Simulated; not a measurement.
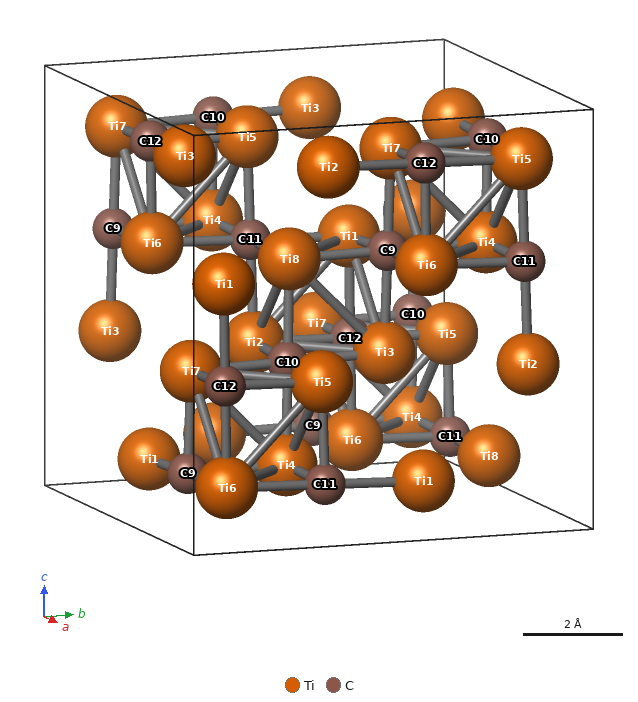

Figure 1. The structure as given in the input (ball-and-stick view of the cell 4 times as large as that of the calculation, set on its symmetry axes, seen slightly off an axis; atoms are numbered from 1 in the order of the input).

# Single-point calculation, with input and output: Ti2C

Ti2C (Fd-3m, 12 atoms in the cell), computed with DFT PBEsol, scalar-relativistic, plane waves, PAW, no spin polarisation.

The structure derives from a Materials Project entry. It belongs to a series of runs on one base structure; here: the database's cell and atoms. Figures and captions count atoms from 1; the log counts them from 0 in places.

The input
```yaml
crystal:
  lattice:
    - [0.0, 4.3124976225, 4.3124976225]
    - [4.3124976225, 0.0, 4.3124976225]
    - [4.3124976225, 4.3124976225, 0.0]
  atoms:
    - { symbol: Ti, position: [0.85681086, 0.38106305, 0.38106305] }
    - { symbol: Ti, position: [0.38106305, 0.38106305, 0.38106305] }
    - { symbol: Ti, position: [0.38106305, 0.38106305, 0.85681086] }
    - { symbol: Ti, position: [0.86893695, 0.39318914, 0.86893695] }
    - { symbol: Ti, position: [0.86893695, 0.86893695, 0.86893695] }
    - { symbol: Ti, position: [0.39318914, 0.86893695, 0.86893695] }
    - { symbol: Ti, position: [0.86893695, 0.86893695, 0.39318914] }
    - { symbol: Ti, position: [0.38106305, 0.85681086, 0.38106305] }
    - { symbol: C, position: [0.625, 0.625, 0.625] }
    - { symbol: C, position: [0.125, 0.625, 0.625] }
    - { symbol: C, position: [0.625, 0.625, 0.125] }
    - { symbol: C, position: [0.625, 0.125, 0.625] }
basis:
  ecutwfc: 420
kpoints:
  mp_grid: { grid: [8, 8, 8] }
hamiltonian:
  xc: pbesol
scf:
  occupations: { method: gaussian, width: 0.1 }
output:
  forces: true
  stress: true
  eigenvalues: true
  populations: true
```

Run on 2 threads of Arm Neoverse V1, 24 GiB of memory available, shared host.

Command:
```bash
dft run input.yaml --threads 2 --pin off --max-ram 5120MiB --backend cpu --events-out ev --progress --plain --runs-dir out
```

What the program printed
```
Engine: dft, aarch64-unknown-linux-gnu
Pseudopotentials: kind: paw
Pseudopotential: Ti, paw, valence charge 12, recommended cutoff 420 eV (normal), Ti.paw
Pseudopotential: C, paw, valence charge 4, recommended cutoff 420 eV (normal), C.paw
Functional definition: PBEsol
  exchange = pbesol_x
  correlation = pbesol_c
Crystal: 12 atoms, lattice volume = 160.405 Å³
Basis set: ecut = 420 eV, 3119 PW (Γ), exchange–correlation on 90×90×90 points (8 copies of the dense FFT grid, shifted against one another)
Bands: 68, of which v1, the nominal top of the filled ones, is band 56 counted from 1 (55 counted from 0)
Symmetry: 48 space group operations
Space group: Fd-3m (ITA 227), of the structure as read, at distance tolerance 5.4e-5 Å
k-points: 29 of 512
Non-local potential: Ti, projectors of the file, l = 0: 3, l = 1: 2, l = 2: 3, l = 3: 1
Non-local potential: C, projectors of the file, l = 0: 2, l = 1: 2, l = 2: 1
PAW form: soft (Blöchl's): semilocal exchange-correlation on the pseudo side does not see the compensation charge
PAW frozen core: Ti, regenerated for the run's functional, and the local potential with it (the file was generated under x = pbe(κ = 0.804, μ = 0.2195149727645171), c = pbe(β = 0.06672455060314922))
PAW frozen core: C, regenerated for the run's functional, and the local potential with it (the file was generated under x = pbe(κ = 0.804, μ = 0.2195149727645171), c = pbe(β = 0.06672455060314922))
PAW one-centre angular grid: Ti, 590 points (default); XC on 64 Gauss nodes
PAW one-centre angular grid: C, 110 points (default); XC on 64 Gauss nodes
Initial density: superposition of atomic densities (neutral atoms: chi_scale 0, normalization atom), corrected by the library's trained network
Initial wavefunctions: pseudopotential atomic-orbital guess
Functional: x = pbesol(κ = 0.804, μ = 0.12345679012345678), c = pbesol(β = 0.046)
SCF iter   1: F=—  HF=-20786.514678 eV  |F-HF|=—  |Δ(HF+E_count)|=         —  Δρ=6.77e-3  dr2=4.89e-2  ethr=1.77e-3  ⟨swp⟩=5.6  Hψ=7598  notcnv=0
preconditioner: auto → Kerker (q_TF=auto, 2.570 Å⁻¹)  [metal: Δε(μ)=0.074 eV  Ē_g=5.025 eV  σ=0.100 eV  W_gap=0.39  n_scr=58 (ndim 8)  ℏωp=20.3 eV  f_vac=0.000  D(μ)=3.97/eV (n_scr^D=26)]
SCF iter   2: F=—  HF=-20786.498822 eV  |F-HF|=—  |Δ(HF+E_count)|=   1.59e-2  Δρ=3.33e-3  dr2=1.31e-2  ethr=4.37e-5  ⟨swp⟩=3.0  Hψ=3914  notcnv=0  defer=152
SCF iter   3: F=—  HF=-20786.495642 eV  |F-HF|=—  |Δ(HF+E_count)|=   3.18e-3  Δρ=6.47e-4  dr2=1.12e-3  ethr=1.17e-5  ⟨swp⟩=2.0  Hψ=2515  notcnv=0  defer=152
SCF iter   4: F=—  HF=-20786.495520 eV  |F-HF|=—  |Δ(HF+E_count)|=   1.22e-4  Δρ=2.34e-4  dr2=1.84e-4  ethr=1.00e-6  ⟨swp⟩=2.0  Hψ=2370  notcnv=0  defer=152
SCF iter   5: F=—  HF=-20786.495464 eV  |F-HF|=—  |Δ(HF+E_count)|=   5.56e-5  Δρ=5.56e-5  dr2=1.22e-5  ethr=1.64e-7  ⟨swp⟩=2.0  Hψ=2476  notcnv=0  defer=152
SCF iter   6: F=—  HF=-20786.495570 eV  |F-HF|=—  |Δ(HF+E_count)|=   1.06e-4  Δρ=1.73e-5  dr2=6.61e-7  ethr=1.09e-8  ⟨swp⟩=2.5  Hψ=2832  notcnv=0  defer=152
SCF iter   7: F=-20786.495569 eV  HF=-20786.495569 eV  |F-HF|=4.78e-8  |Δ(HF+E_count)|=   2.00e-7  Δρ=6.36e-6  dr2=7.07e-8  ethr=8.93e-11  ⟨swp⟩=9.6  Hψ=7794  notcnv=0
SCF 1 converged in 7 iterations: F = -20786.495569 eV  dr2 = 7.07e-8
  greatest PAW one-centre occupation: 0.999 electrons in one spin orbital (limit 2), on the Ti atom at site 6 (counted from 0), in its partial waves of l = 0
```

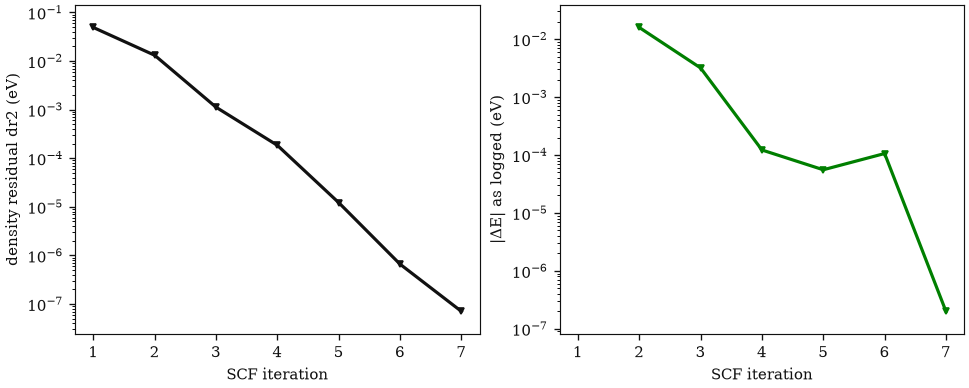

Figure 2. Convergence of the self-consistent field: density residual dr2 and size of the energy change against the SCF iteration. The residual falls at every step.

```
SCF converged after 7 iterations
Free energy (F): -20786.495569 eV
Harris-Foulkes:  -20786.495569 eV  (|F-HF|=4.78e-8)
Internal energy: -20786.475586 eV  (E = F + TS)
E sigma→0 (E₀):  -20786.485578 eV
Entropy (-TS):   -0.019983 eV (-1.665 meV/atom)
Fermi energy:    12.886181 eV
--- Per-component energies (eV) ---
  E_band       = -1207.770861
  E_kinetic    = 2535.900018
  E_local      = -7282.451851  (includes V_loc(G=0)·N_el)
  E_nonlocal   = 169.913400
  E_hartree    = 2984.001402
  E_xc         = -971.043380
  E_vxc        = -1218.213227  (∫ρ·V_xc dr)
  E_paw        = -8554.622787  (= ΣΔE_a)
  E_vpaw       = -1380.925099  (= ΣTr[D̂ρ^β])
  E_aug_tail   = 0.000974  (compensation charges beyond the density's cutoff)
  E_ewald      = -9669.372838
  E_core_change = 1.199477  (= ΣΔE_core)
  E_smearing   = -0.019983  (= −TS)
  E_closure    = -0.000000  (closes the sum)
  Σ components = -20786.495569   (vs F -20786.495569, Δ=0.00e0)
--- Forces (eV/Å), atoms counted from 1 ---
  atom   1  Ti     0.14170958    -0.14170958    -0.14170958
  atom   2  Ti     0.14170958     0.14170958     0.14170958
  atom   3  Ti    -0.14170958    -0.14170958     0.14170958
  atom   4  Ti     0.14170958    -0.14170958     0.14170958
  atom   5  Ti    -0.14170958    -0.14170958    -0.14170958
  atom   6  Ti    -0.14170958     0.14170958     0.14170958
  atom   7  Ti     0.14170958     0.14170958    -0.14170958
  atom   8  Ti    -0.14170958     0.14170958    -0.14170958
  atom   9  C     -0.00000000     0.00000000     0.00000000
  atom  10  C      0.00000000     0.00000000    -0.00000000
  atom  11  C      0.00000000     0.00000000     0.00000000
  atom  12  C     -0.00000000    -0.00000000     0.00000000
  max |Σ_I F_I| component: 1.39e-16 eV/Å
--- Stress (GPa, compression-positive) ---
       -4.712719      -0.000000      -0.000000
       -0.000000      -4.712719       0.000000
       -0.000000       0.000000      -4.712719
  P = ⅓ Tr σ = -4.7127 GPa (-47.127 kbar)
--- Band table (eV; the first three rows and the last of 29) ---
  k-point 0: bands = ["-43.5529", "-43.4775", "-43.4673", "-43.4673", "-43.4673", "-43.4424", "-43.4424", "-43.4424", "-20.2044", "-20.1710", "-20.1710", "-20.1710", "-20.1581", "-20.1072", "-20.1072", "-19.8548", "-19.8548", "-19.8548", "-19.8205", "-19.8205", "-19.8205", "-19.7200", "-19.7200", "-19.7200", "-19.7200", "-19.7200", "-19.7031", "-19.7031", "-19.7031", "-19.6587", "-19.6587", "-19.6587", "1.5923", "3.0782", "3.0782", "3.0782", "7.7197", "8.0011", "8.0011", "8.0011", "9.6952", "9.6952", "10.4274", "10.4274", "10.4274", "10.5194", "10.5194", "10.5194", "10.7875", "11.2447", "11.3220", "11.3220", "12.2069", "12.2069", "12.2069", "13.1568", "13.6008", "13.6008", "13.6008", "14.0310", "14.0310", "14.8294", "14.8294", "15.5520", "15.5520", "15.5520", "15.7930", "15.7930"]
  k-point 1: bands = ["-43.5502", "-43.4786", "-43.4688", "-43.4664", "-43.4664", "-43.4434", "-43.4434", "-43.4427", "-20.1957", "-20.1635", "-20.1635", "-20.1606", "-20.1461", "-20.0982", "-20.0982", "-19.8616", "-19.8550", "-19.8550", "-19.8244", "-19.8244", "-19.8164", "-19.7299", "-19.7261", "-19.7261", "-19.7230", "-19.7230", "-19.7072", "-19.7060", "-19.7060", "-19.6751", "-19.6603", "-19.6603", "1.6436", "3.0389", "3.0790", "3.0790", "7.7870", "7.9813", "8.0774", "8.0774", "9.6855", "9.6855", "10.1382", "10.3911", "10.3911", "10.4639", "10.4639", "10.5466", "10.9917", "11.3632", "11.4427", "11.4427", "12.1740", "12.2006", "12.2006", "13.0839", "13.5448", "13.6330", "13.6330", "13.9491", "13.9491", "14.7581", "14.7581", "15.3288", "15.3288", "15.5101", "15.5356", "15.7431"]
  k-point 2: bands = ["-43.5426", "-43.4843", "-43.4699", "-43.4637", "-43.4637", "-43.4461", "-43.4461", "-43.4435", "-20.1740", "-20.1433", "-20.1433", "-20.1415", "-20.1028", "-20.0750", "-20.0750", "-19.8801", "-19.8613", "-19.8613", "-19.8280", "-19.8280", "-19.8050", "-19.7585", "-19.7503", "-19.7503", "-19.7329", "-19.7329", "-19.7189", "-19.7172", "-19.7031", "-19.7031", "-19.6650", "-19.6650", "1.7839", "2.9273", "3.0809", "3.0809", "7.9327", "7.9785", "8.2909", "8.2909", "9.6534", "9.6534", "9.7099", "10.1613", "10.1613", "10.4964", "10.4964", "10.6152", "11.2163", "11.6299", "11.6981", "11.6981", "12.1000", "12.1875", "12.1875", "12.9065", "13.4105", "13.7031", "13.7031", "13.7800", "13.7800", "14.5960", "14.5960", "14.9198", "14.9198", "15.1114", "15.4075", "15.5438"]
  k-point 28: bands = ["-43.5059", "-43.5059", "-43.4753", "-43.4753", "-43.4518", "-43.4518", "-43.4471", "-43.4471", "-20.0958", "-20.0958", "-20.0567", "-20.0567", "-19.9707", "-19.9707", "-19.9613", "-19.9613", "-19.9361", "-19.9361", "-19.9066", "-19.9066", "-19.7920", "-19.7920", "-19.7744", "-19.7744", "-19.7577", "-19.7577", "-19.7527", "-19.7527", "-19.7140", "-19.7140", "-19.7016", "-19.7016", "2.4129", "2.4129", "3.0582", "3.0582", "8.4669", "8.4669", "8.7891", "8.7891", "9.4516", "9.4516", "9.5160", "9.5160", "10.1599", "10.1599", "10.3353", "10.3353", "11.5678", "11.5678", "11.8489", "11.8489", "12.5537", "12.5537", "12.5546", "12.5546", "13.0749", "13.0749", "13.2355", "13.2355", "13.7977", "13.7977", "14.3320", "14.3320", "14.5529", "14.5529", "14.9390", "14.9390"]
--- Löwdin populations: 12 sites ---
  site symbol       q [e]
     0     Ti     11.4650
     1     Ti     11.4650
     2     Ti     11.4650
     3     Ti     11.4650
     4     Ti     11.4650
     5     Ti     11.4650
     6     Ti     11.4650
     7     Ti     11.4650
     8      C      4.8525
     9      C      4.8525
    10      C      4.8525
    11      C      4.8525
  spilling = 0.007769 (of n_electrons = 112.000000)
```

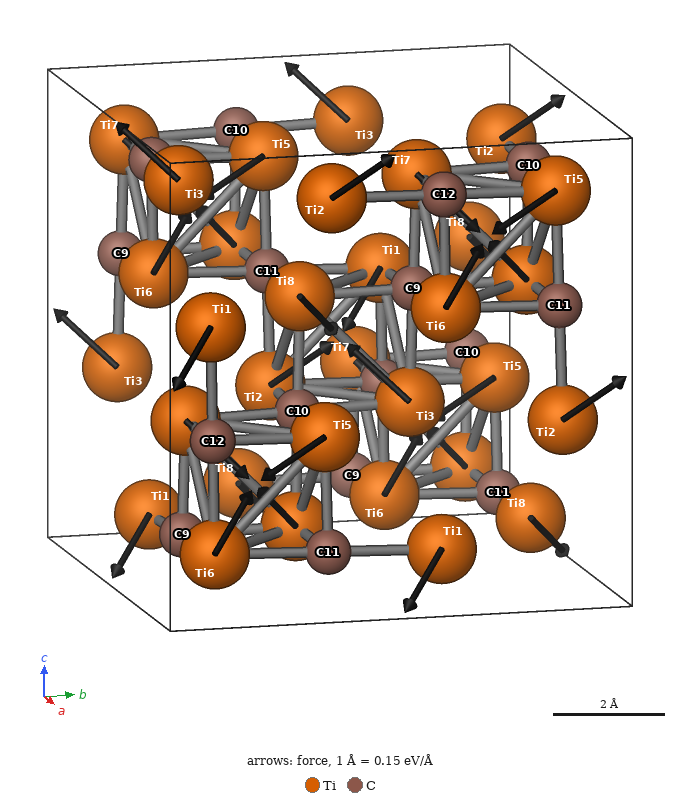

Figure 3. Forces on the atoms as black arrows (ball-and-stick view of the cell 4 times as large as that of the calculation, set on its symmetry axes, seen slightly off an axis; atoms are numbered from 1 in the order of the input). The largest act on all 8 Ti atoms (0.25 eV/Å). The geometry is not a stationary point of this energy.

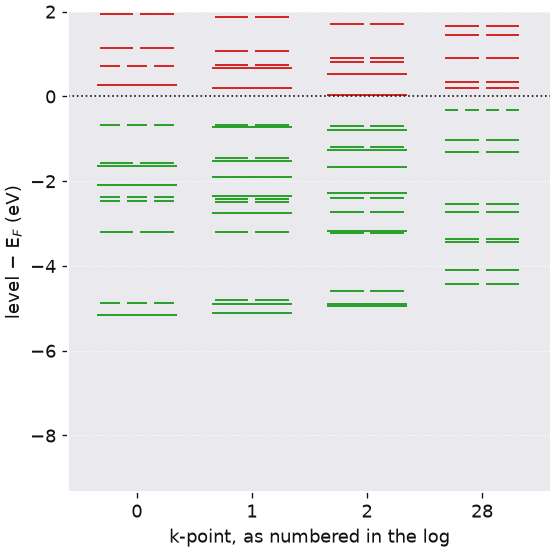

Figure 4. Kohn–Sham levels near the Fermi level (dotted) at the few k-points that the log prints; levels within 0.02 eV of each other stand side by side. The system is metallic on the full mesh.

Summary

| quantity | value |
| --- | --- |
| outcome | converged |
| space group (tolerance 0.01 Å) | Fd-3m (227) |
| electrons treated | 112 |
| free energy | −20786.4956 eV |
| Fermi energy | 12.886 eV |
| gap on the k-point mesh | none (metallic) |
| pressure | −4.71 GPa |
| largest force (length of the vector) | 0.245 eV/Å |
| wall time | 17 s (CPU time 33 s) |
| peak memory | 0.62 GiB |
